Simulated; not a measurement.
Single-point calculation, with input and output: Co₈Si₁₆B (part 1 of 3)

System: Co₈Si₁₆B (slab, 25 atoms in the cell).
Method: DFT, PBE, dispersion d3bj, plane waves, PAW, no spin polarisation.

The structure derives from an entry of the Crystallography Open Database. Figures and captions count atoms from 1; the log counts them from 0 in places.

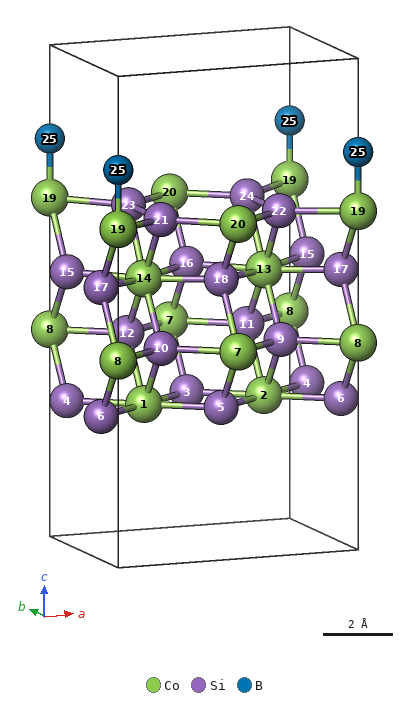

*The structure (ball-and-stick view of the cell of the calculation, with the vacuum cut short, seen slightly off an axis; atoms are numbered from 1 in the order of the input). An atom can appear more than once, as a periodic image.*

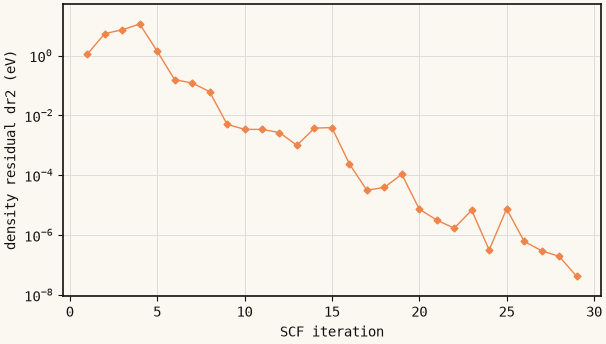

*Convergence of the self-consistent field: density residual dr2 against the SCF iteration.*

The residual falls unevenly and jumps up by a factor of two or more 5 times on the way down.

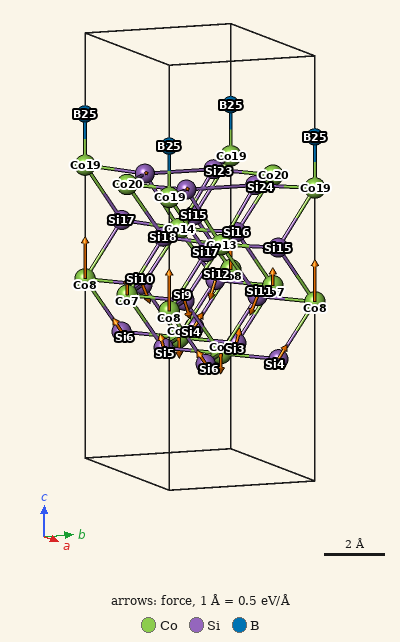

*Forces on the atoms as orange arrows (ball-and-stick view of the cell of the calculation, with the vacuum cut short, seen slightly off an axis; atoms are numbered from 1 in the order of the input); the smallest are left out.*

The largest act on Co8 (0.74 eV/Å); Co1, Co2 (0.37 eV/Å); Si9, Si10, Si11, Si12 (0.36 eV/Å); Co7 (0.32 eV/Å), among others. The geometry is not a stationary point of this energy.

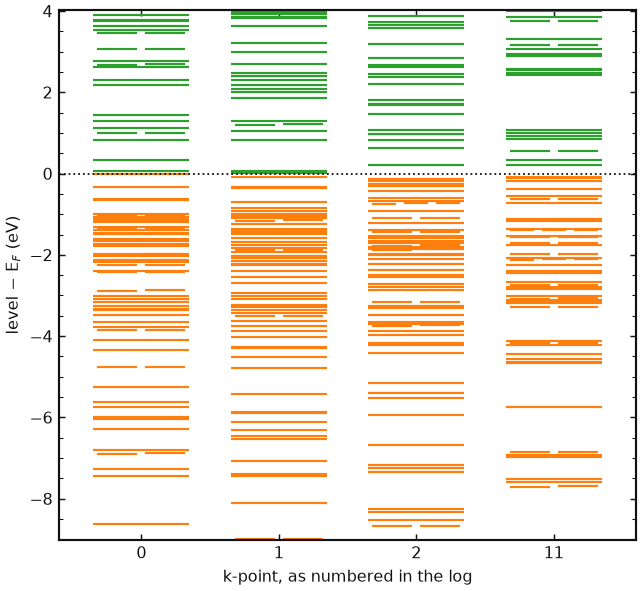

*Kohn–Sham levels near the Fermi level (dotted) at the few k-points that the log prints; levels within 0.02 eV of each other stand side by side.*

The system is metallic on the full mesh.

These pictures come from the run below.

## The input
```yaml
crystal:
  lattice:
    - [7.5013146757, 0.0, 0.0]
    - [0.0, 5.304230475, 0.0]
    - [0.0, 0.0, 24.6259860067]
  atoms:
    - { symbol: Co, position: [0.25, 0.5, 0.3451638443] }
    - { symbol: Co, position: [0.75, 0.5, 0.3451638443] }
    - { symbol: Si, position: [0.5, 0.75, 0.3451638443] }
    - { symbol: Si, position: [0.0, 0.75, 0.3451638443] }
    - { symbol: Si, position: [0.5, 0.25, 0.3451638443] }
    - { symbol: Si, position: [0.0, 0.25, 0.3451638443] }
    - { symbol: Co, position: [0.5, 0.0, 0.4213162741] }
    - { symbol: Co, position: [0.0, 0.0, 0.4213162741] }
    - { symbol: Si, position: [0.75, 0.25, 0.4213162741] }
    - { symbol: Si, position: [0.25, 0.25, 0.4213162741] }
    - { symbol: Si, position: [0.75, 0.75, 0.4213162741] }
    - { symbol: Si, position: [0.25, 0.75, 0.4213162741] }
    - { symbol: Co, position: [0.7507247381, 0.5, 0.495737703] }
    - { symbol: Co, position: [0.2492752619, 0.5, 0.495737703] }
    - { symbol: Si, position: [0.0, 0.7477297443, 0.499728855] }
    - { symbol: Si, position: [0.5, 0.7517730068, 0.4989067155] }
    - { symbol: Si, position: [0.0, 0.2522702557, 0.499728855] }
    - { symbol: Si, position: [0.5, 0.2482269932, 0.4989067155] }
    - { symbol: Co, position: [0.0, 0.0, 0.5790430759] }
    - { symbol: Co, position: [0.5, 0.0, 0.574499767] }
    - { symbol: Si, position: [0.2528486444, 0.2641038286, 0.5751096669] }
    - { symbol: Si, position: [0.7471513556, 0.2641038286, 0.5751096669] }
    - { symbol: Si, position: [0.2528486444, 0.7358961714, 0.5751096669] }
    - { symbol: Si, position: [0.7471513556, 0.7358961714, 0.5751096669] }
    - { symbol: B, position: [0.0, 0.0, 0.6498701189] }
basis:
  ecutwfc: 420
kpoints:
  mp_grid: { grid: [4, 6, 1] }
hamiltonian:
  xc: pbe
  dispersion: d3bj
scf:
  occupations: { method: tetrahedron_uncorrected }
output:
  forces: true
  eigenvalues: true
efield:
  axis: 3
  dipole_correction: true
  ramp_width: 0.04
```

Launch command:
```bash
dft run input.yaml --threads 4 --pin off --max-ram 10240MiB --backend cpu --events-out ev --progress --plain --runs-dir out
```

## Output
```
band count auto-derived: 128 (N_el = 203.0; filled up to band 102; 127 by the electrons, moments and atoms)
Engine: dft, x86_64-unknown-linux-gnu
Pseudopotentials: kind: paw
Pseudopotential: Co, paw, valence charge 17, recommended cutoff 420 eV (normal), Co.paw
Pseudopotential: Si, paw, valence charge 4, recommended cutoff 420 eV (normal), Si.paw
Pseudopotential: B, paw, valence charge 3, recommended cutoff 420 eV (normal), B.paw
Functional definition: PBE
  parameter kappa = 0.804
  parameter beta = 0.06672455060314922
  exchange = pbe_x(kappa = kappa, mu = beta*pi^2/3)
  correlation = pbe_c(beta = beta)
Crystal: 25 atoms, lattice volume = 979.836 Å³
Basis set: ecut = 420 eV, 19171 PW (Γ), exchange–correlation on 108×72×360 points (8 copies of the dense FFT grid, shifted against one another)
Bands: 128, of which v1, the nominal top of the filled ones, is band 102 counted from 1 (101 counted from 0)
Symmetry: 4 space group operations
Space group: Pmm2 (ITA 25), of the structure as read, at distance tolerance 9.9e-5 Å
k-points: 12 of 24
Non-local potential: Co, projectors of the file, l = 0: 3, l = 1: 2, l = 2: 3, l = 3: 1
Non-local potential: Si, projectors of the file, l = 0: 2, l = 1: 2, l = 2: 2
Non-local potential: B, projectors of the file, l = 0: 2, l = 1: 2, l = 2: 1
PAW form: soft (Blöchl's): semilocal exchange-correlation on the pseudo side does not see the compensation charge
PAW one-centre angular grid: Co, 590 points (default); XC on 64 Gauss nodes
PAW one-centre angular grid: Si, 110 points (default); XC on 64 Gauss nodes
PAW one-centre angular grid: B, 110 points (default); XC on 64 Gauss nodes
Initial density: superposition of atomic densities (neutral atoms: chi_scale 0, normalization atom), corrected by the library's trained network
Initial wavefunctions: pseudopotential atomic-orbital guess
Functional: x = pbe(κ = 0.804, μ = 0.2195149727645171), c = pbe(β = 0.06672455060314922)
```

Cost: the run behind this (25 atoms in its input) took 42 s of wall time on 4 threads of Intel Xeon 6975P-C (Granite Rapids), with a peak memory of 2.9 GiB. The host was shared, and the program was a development build.
